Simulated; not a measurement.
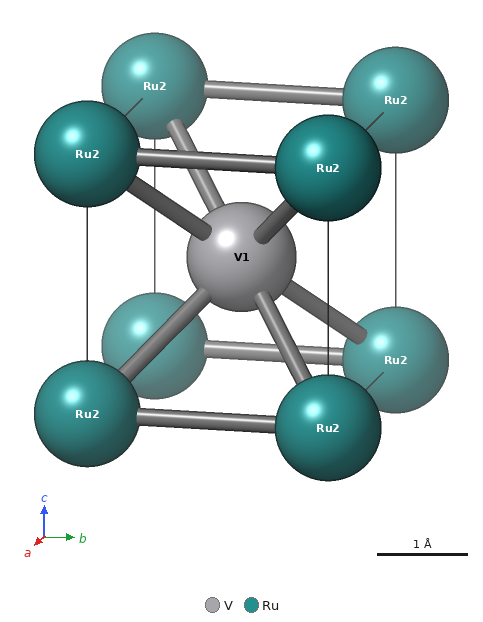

*The structure as given in the input (ball-and-stick view of the cell of the calculation, seen slightly off an axis; atoms are numbered from 1 in the order of the input). An atom can appear more than once, as a periodic image.*

# Single-point calculation, with input and output: VRu

The run: single-point calculation of VRu (Pmmm, 2 atoms in the cell). Method and program: DFT r2SCAN, scalar-relativistic, plane waves, PAW, spin-polarised.

The structure derives from an entry of the Crystallography Open Database. It belongs to a series of runs on one base structure; here: strain +0.0750 x Voigt [1, -1, 0, 0, 0, 0], atoms carried along. Figures and captions count atoms from 1; the log counts them from 0 in places.

### Input
```yaml
crystal:
  lattice:
    - [3.225, 0.0, 0.0]
    - [0.0, 2.775, 0.0]
    - [0.0, 0.0, 3.0]
  atoms:
    - { symbol: V, position: [0.5, 0.5, 0.5], spin: 1.05 }
    - { symbol: Ru, position: [0.0, 0.0, 0.0], spin: -0.19 }
basis:
  ecutwfc: 500
kpoints:
  mp_grid: { grid: [16, 16, 16] }
hamiltonian:
  xc: r2scan
scf:
  occupations: { method: gaussian, width: 0.15 }
output:
  forces: true
  stress: true
  eigenvalues: true
  populations: true
magnetization:
  spin_polarized: true
```

Run on 1 thread of Arm Neoverse V1, 24 GiB of memory available, shared host.

Launch command:
```bash
dft run input.yaml --threads 1 --pin off --max-ram 2560MiB --backend cpu --events-out ev --progress --plain --runs-dir out
```

### The program's output
```
Engine: dft, aarch64-unknown-linux-gnu
Pseudopotentials: kind: paw
Pseudopotential: V, paw, valence charge 13, recommended cutoff 500 eV (meta_gga), V.paw
Pseudopotential: Ru, paw, valence charge 16, recommended cutoff 500 eV (meta_gga), Ru.paw
Functional definition: r2SCAN
  parameter k0 = 0.174
  parameter k1 = 0.065
  parameter a1 = 4.9479
  exchange = r2scan_x(k0 = k0, k1 = k1, a1 = a1)
  correlation = r2scan_c
Crystal: 2 atoms, lattice volume = 26.848 Å³
Basis set: ecut = 500 eV, 671 PW (Γ), exchange–correlation on 96×96×96 points (64 copies of the dense FFT grid, shifted against one another)
Bands: 20, of which v1, the nominal top of the filled ones, is band 15 counted from 1 (14 counted from 0)
Symmetry: 8 space group operations
Space group: Pmmm (ITA 47), of the structure as read, at distance tolerance 3.0e-5 Å
Magnetic group: BNS 47.249 (UNI 347), of the structure as read, at distance tolerance 3.0e-5 Å
k-points: 729 of 4096
Non-local potential: V, projectors of the file, l = 0: 3, l = 1: 2, l = 2: 3, l = 3: 1
Non-local potential: Ru, projectors of the file, l = 0: 3, l = 1: 2, l = 2: 2, l = 3: 1
PAW form: soft (Blöchl's): semilocal exchange-correlation on the pseudo side does not see the compensation charge
PAW frozen core: V, regenerated for the run's functional (the file was generated under x = pbe(κ = 0.804, μ = 0.2195149727645171), c = pbe(β = 0.06672455060314922))
PAW frozen core: Ru, regenerated for the run's functional (the file was generated under x = pbe(κ = 0.804, μ = 0.2195149727645171), c = pbe(β = 0.06672455060314922))
PAW one-centre angular grid: V, 590 points (default); XC on 160 Gauss nodes
PAW one-centre angular grid: Ru, 590 points (default); XC on 160 Gauss nodes
Initial density: superposition of atomic densities (chi_scale 0.1, normalization cell)
Starting moments: Σ|m| = 1.24 μB on 2 of 2 sites
Initial wavefunctions: pseudopotential atomic-orbital guess
Functional: x = r2scan, c = r2scan; τ floored in thin density (d = 2e-4 eV/Å³)
SCF iter   1: F=—  HF=-8809.984157 eV  |F-HF|=—  |Δ(HF+E_count)|=         —  Δρ=6.71e-2 (↑6.71e-2 ↓5.69e-2)  dr2=3.67e0  dr2_τ=2.93e-2  dr2_m=3.92e-2  M=0.676 μB ∫|m|=0.979 μB  β_m=1.00  ethr=3.10e-3  ⟨swp⟩=4.9  Hψ=120811  notcnv=0
Mixer restart at iter 1: flushing history
preconditioner: auto → none  [metal: Δε(μ)=0.001 eV  Ē_g=6.255 eV  σ=0.150 eV  W_gap=0.00  n_scr=6 (ndim 8)  ℏωp=25.8 eV  f_vac=0.000  D(μ)=2.01/eV (n_scr^D=26)  sad-step TF]
SCF iter   2: F=—  HF=-8808.519987 eV  |F-HF|=—  |Δ(HF+E_count)|=    1.46e0  Δρ=3.91e-2 (↑3.75e-2 ↓3.91e-2)  dr2=1.46e0  dr2_τ=1.07e-2  dr2_m=1.22e-3  M=0.699 μB ∫|m|=1.004 μB  β_m=0.46  ethr=3.10e-3  ⟨swp⟩=2.8  Hψ=61887  notcnv=0  defer=879  κ⁻¹=1.0e0(r=1)
SCF iter   3: F=—  HF=-8808.142808 eV  |F-HF|=—  |Δ(HF+E_count)|=   3.77e-1  Δρ=1.46e-2 (↑1.28e-2 ↓1.46e-2)  dr2=4.38e-2  dr2_τ=2.34e-3  dr2_m=2.16e-2  M=0.726 μB ∫|m|=1.015 μB  β_m=1.00  ethr=3.10e-3  ⟨swp⟩=2.0  Hψ=53459  notcnv=0  defer=879  κ⁻¹=5.1e-2(r=2)
SCF iter   4: F=—  HF=-8808.208882 eV  |F-HF|=—  |Δ(HF+E_count)|=         —  Δρ=6.78e-3 (↑6.78e-3 ↓6.72e-3)  dr2=1.46e-2  dr2_τ=6.22e-4  dr2_m=8.25e-4  M=0.764 μB ∫|m|=0.985 μB  β_m=1.00  ethr=1.51e-4  ⟨swp⟩=2.1  Hψ=58465  notcnv=0  defer=773
Mixer restart at iter 4: flushing history
SCF iter   5: F=—  HF=-8808.231924 eV  |F-HF|=—  |Δ(HF+E_count)|=   2.30e-2  Δρ=4.78e-3 (↑4.52e-3 ↓4.78e-3)  dr2=6.40e-3  dr2_τ=3.14e-4  dr2_m=3.52e-4  M=0.773 μB ∫|m|=0.964 μB  β_m=1.00  ethr=5.02e-5  ⟨swp⟩=2.2  Hψ=38141  notcnv=0  defer=780  κ⁻¹=1.0e0(r=1)
SCF iter   6: F=—  HF=-8808.251485 eV  |F-HF|=—  |Δ(HF+E_count)|=   1.96e-2  Δρ=1.87e-3 (↑1.65e-3 ↓1.87e-3)  dr2=1.33e-3  dr2_τ=3.78e-5  dr2_m=2.37e-5  M=0.783 μB ∫|m|=0.940 μB  β_m=1.00  ethr=2.21e-5  ⟨swp⟩=2.8  Hψ=55749  notcnv=0  defer=780  κ⁻¹=3.0e-1(r=2)
SCF iter   7: F=—  HF=-8808.255635 eV  |F-HF|=—  |Δ(HF+E_count)|=   4.15e-3  Δρ=6.54e-4 (↑6.54e-4 ↓5.59e-4)  dr2=2.09e-4  dr2_τ=4.69e-6  dr2_m=1.17e-5  M=0.786 μB ∫|m|=0.933 μB  β_m=1.00  ethr=4.59e-6  ⟨swp⟩=2.2  Hψ=44393  notcnv=0  defer=773  κ⁻¹=2.3e-2(r=3)
SCF iter   8: F=—  HF=-8808.256018 eV  |F-HF|=—  |Δ(HF+E_count)|=   3.83e-4  Δρ=6.78e-4 (↑6.78e-4 ↓4.13e-4)  dr2=9.12e-5  dr2_τ=4.94e-6  dr2_m=4.66e-5  M=0.785 μB ∫|m|=0.942 μB  β_m=1.00  ethr=7.20e-7  ⟨swp⟩=2.5  Hψ=43937  notcnv=0  defer=773  κ⁻¹=1.4e-3(r=4)
SCF iter   9: F=—  HF=-8808.256358 eV  |F-HF|=—  |Δ(HF+E_count)|=   3.40e-4  Δρ=4.98e-4 (↑4.98e-4 ↓3.50e-4)  dr2=1.72e-5  dr2_τ=3.04e-6  dr2_m=3.75e-5  M=0.787 μB ∫|m|=0.960 μB  β_m=1.00  ethr=3.14e-7  ⟨swp⟩=2.0  Hψ=50635  notcnv=0  defer=773  κ⁻¹=3.1e-4(r=5)
SCF iter  10: F=—  HF=-8808.256400 eV  |F-HF|=—  |Δ(HF+E_count)|=   4.12e-5  Δρ=2.16e-4 (↑2.16e-4 ↓1.25e-4)  dr2=3.72e-6  dr2_τ=5.66e-7  dr2_m=5.42e-6  M=0.788 μB ∫|m|=0.981 μB  β_m=1.00  ethr=5.94e-8  ⟨swp⟩=2.6  Hψ=54838  notcnv=0  defer=773  κ⁻¹=2.6e-4(r=6)
SCF iter  11: F=—  HF=-8808.256343 eV  |F-HF|=—  |Δ(HF+E_count)|=   5.62e-5  Δρ=9.35e-5 (↑9.31e-5 ↓9.35e-5)  dr2=4.83e-7  dr2_τ=1.58e-7  dr2_m=1.77e-6  M=0.789 μB ∫|m|=0.989 μB  β_m=1.00  ethr=1.28e-8  ⟨swp⟩=2.7  Hψ=55025  notcnv=0  defer=773  κ⁻¹=5.8e-5(r=7)
SCF iter  12: F=—  HF=-8808.256379 eV  |F-HF|=—  |Δ(HF+E_count)|=   3.56e-5  Δρ=5.95e-5 (↑5.03e-5 ↓5.95e-5)  dr2=1.97e-7  dr2_τ=5.44e-8  dr2_m=5.63e-7  M=0.789 μB ∫|m|=0.982 μB  β_m=1.00  ethr=1.67e-9  ⟨swp⟩=3.1  Hψ=67522  notcnv=0  defer=773  κ⁻¹=4.8e-6(r=8)
SCF iter  13: F=—  HF=-8808.256395 eV  |F-HF|=—  |Δ(HF+E_count)|=   1.60e-5  Δρ=1.68e-5 (↑1.53e-5 ↓1.68e-5)  dr2=5.62e-8  dr2_τ=2.92e-9  dr2_m=2.34e-8  M=0.789 μB ∫|m|=0.975 μB  β_m=1.00  ethr=6.81e-10  ⟨swp⟩=3.0  Hψ=72211  notcnv=0  defer=773  κ⁻¹=3.4e-6(r=8)
SCF iter  14: F=—  HF=-8808.256396 eV  |F-HF|=—  |Δ(HF+E_count)|=   6.47e-7  Δρ=8.87e-6 (↑8.87e-6 ↓8.06e-6)  dr2=1.77e-8  dr2_τ=6.13e-10  dr2_m=3.00e-9  M=0.789 μB ∫|m|=0.973 μB  β_m=1.00  ethr=1.94e-10  ⟨swp⟩=3.1  Hψ=67853  notcnv=0  defer=773  κ⁻¹=9.7e-6(r=8)
SCF iter  15: F=—  HF=-8808.256396 eV  |F-HF|=—  |Δ(HF+E_count)|=   1.12e-7  Δρ=4.13e-6 (↑4.04e-6 ↓4.13e-6)  dr2=3.09e-9  dr2_τ=1.61e-10  dr2_m=1.30e-9  M=0.789 μB ∫|m|=0.974 μB  β_m=1.00  ethr=6.12e-11  ⟨swp⟩=2.0  Hψ=51010  notcnv=0  defer=773  κ⁻¹=2.5e-5(r=8)
SCF iter  16: F=-8808.256396 eV  HF=-8808.256396 eV  |F-HF|=7.02e-10  |Δ(HF+E_count)|=   3.05e-8  Δρ=2.18e-6 (↑1.85e-6 ↓2.18e-6)  dr2=3.96e-9  dr2_τ=4.16e-11  dr2_m=5.03e-11  M=0.789 μB ∫|m|=0.974 μB  ethr=1.07e-11  ⟨swp⟩=3.9  Hψ=115469  notcnv=0
SCF 1 converged in 16 iterations: F = -8808.256396 eV  dr2 = 3.96e-9
  greatest PAW one-centre occupation: 1.000 electrons in one spin orbital (limit 2), on the V atom at site 0 (counted from 0), in its partial waves of l = 1
```

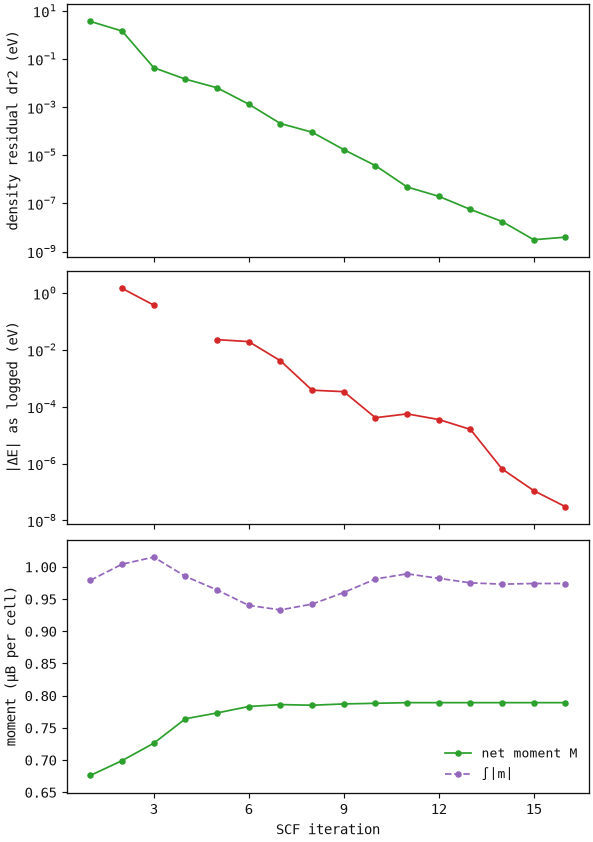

*Convergence of the self-consistent field: density residual dr2, size of the energy change and magnetic moment against the SCF iteration.*

The residual falls almost steadily, with no more than small rises. The net moment goes from 0.7 to 0.8 μB per cell.

```
this state was not tested for a lower state beside it, because the mixer in use, unlike msr1, does not test its closes by its own steps (another_mixer; see scf.mixing.algorithm and scf.lower_state_search)
SCF converged after 16 iterations
Magnetization: 0.7891 μB (14.8946 up, 14.1054 down)
Absolute magnetization: 0.9789 μB (∫|ρ↑−ρ↓|, with the PAW one-centre terms)
Spin contamination: 0.0392 ħ² per cell (⟨S²⟩ above its minimum at these occupations)
Per-site moments (μB) at R_I (Å): [(0.7630029752264439, 1.0737140064179682), (-0.053731633508774475, 1.0737140064179682)]
Free energy (F): -8808.256396 eV
Harris-Foulkes:  -8808.256396 eV  (|F-HF|=7.02e-10)
Internal energy: -8808.232474 eV  (E = F + TS)
E sigma→0 (E₀):  -8808.244435 eV
Entropy (-TS):   -0.023922 eV (-11.961 meV/atom)
Fermi energy:    20.615076 eV
--- Per-component energies (eV) ---
  E_band       = -234.092841
  E_kinetic    = 851.208794
  E_local      = -2159.725898  (includes V_loc(G=0)·N_el)
  E_nonlocal   = 296.499740
  E_hartree    = 815.550130
  E_xc         = -311.561328
  E_vxc        = -452.315414  (∫ρ·V_xc dr)
  E_paw        = -4599.716845  (= ΣΔE_a)
  E_vpaw       = -432.105934  (= ΣTr[D̂ρ^β])
  E_aug_tail   = 0.000255  (compensation charges beyond the density's cutoff)
  E_vtau       = 31.244261  (kinetic-family band-sum trace: ∫τ·v_τ [+ j·A + Jᵃ·Aᵃ] dr)
  E_ewald      = -3699.910585
  E_core_change = -0.576737  (= ΣΔE_core)
  E_smearing   = -0.023922  (= −TS)
  E_closure    = 0.000000  (closes the sum)
  Σ components = -8808.256396   (vs F -8808.256396, Δ=0.00e0)
--- Forces (eV/Å), atoms counted from 1 ---
  atom   1  V      0.00000000     0.00000000     0.00000000
  atom   2  Ru     0.00000000     0.00000000     0.00000000
  max |Σ_I F_I| component: 0.00e0 eV/Å
--- Stress (GPa, compression-positive) ---
       -6.859724       0.000000       0.000000
        0.000000      14.547168       0.000000
        0.000000       0.000000      -3.844500
  P = ⅓ Tr σ = 1.2810 GPa (12.810 kbar)
--- Band table (eV; the first three rows and the last of 1458) ---
  k-point 0 ↑: bands = ["-54.4762", "-47.1638", "-23.7632", "-23.6381", "-23.4175", "-19.7749", "-19.7444", "-19.6624", "12.3163", "14.7481", "14.9343", "17.8073", "18.8236", "19.4404", "20.3669", "21.9668", "22.8281", "22.8785", "22.9045", "28.0731"]
  k-point 1 ↑: bands = ["-54.4755", "-47.1635", "-23.7611", "-23.6450", "-23.4162", "-19.7765", "-19.7524", "-19.6628", "12.4040", "14.8048", "14.9832", "17.8006", "18.8548", "19.4286", "20.3425", "21.9497", "22.6648", "22.7304", "22.8608", "28.3774"]
  k-point 2 ↑: bands = ["-54.4734", "-47.1624", "-23.7549", "-23.6645", "-23.4126", "-19.7810", "-19.7750", "-19.6642", "12.6611", "14.9621", "15.1346", "17.7839", "18.9474", "19.3965", "20.2555", "21.9152", "22.1427", "22.4645", "22.7329", "29.1559"]
  k-point 728 ↓: bands = ["-54.4450", "-46.1031", "-23.8714", "-23.8344", "-23.7677", "-18.9683", "-18.9107", "-18.8823", "15.9276", "16.2576", "16.7441", "18.4705", "18.8613", "19.3443", "20.9242", "21.9027", "22.7274", "23.5093", "30.6252", "30.8326"]
--- Löwdin populations: 2 sites ---
  site symbol       q [e]    m [muB]
     0      V     12.5749     0.8787
     1     Ru     16.1738    -0.0940
  spilling = 0.008666 (of n_electrons = 29.000000)
```

### File populations.tsv
```
# site	symbol	l	j	q_up	q_dn
# orbitals = lowdin
# n_electrons = 29.000000
# spilling = 0.008666
0	V	0_3S	-	0.991592	0.991777
0	V	0_4S	-	0.395573	0.390539
0	V	1_3P	-	2.996429	2.996426
0	V	2_3D	-	2.343194	1.469339
1	Ru	0_4S	-	0.977478	0.976727
1	Ru	0_5S	-	0.422984	0.437154
1	Ru	1_4P	-	2.995816	2.994266
1	Ru	2_4D	-	3.643654	3.725750
```

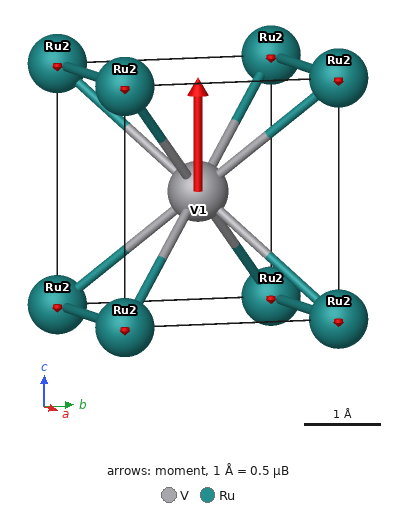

*Magnetic moments of the sites as red arrows (ball-and-stick view of the cell of the calculation, set on other vectors, seen slightly off an axis; atoms are numbered from 1 in the order of the input); small moments hardly show. The run is collinear, so the axis drawn is arbitrary.*

Site moments: V1 (0.76 μB); Ru2 (−0.05 μB). They are counted near the atoms and needn't add up to the moment of the cell.

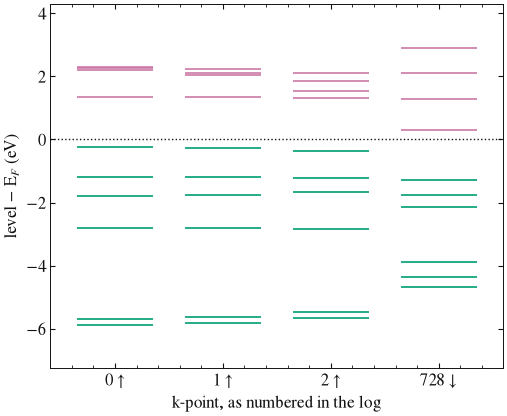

*Kohn–Sham levels near the Fermi level (dotted) at the few k-points that the log prints; levels within 0.02 eV of each other stand side by side.*

The system is metallic on the full mesh.

### Summary

- outcome: converged
- space group (tolerance 0.01 Å): Pmmm (47)
- electrons treated: 29
- free energy: −8808.2564 eV
- Fermi energy: 20.615 eV
- gap on the k-point mesh: none (metallic)
- net moment of the cell: 0.79 μB
- integrated absolute moment: 0.98 μB
- pressure: 1.28 GPa
- largest force (length of the vector): under 0.001 eV/Å
- wall time: 3.4 min
- peak memory: 1 GiB

The electronic state found may not be the lowest one. The program warns: the state was not tested for a lower one.
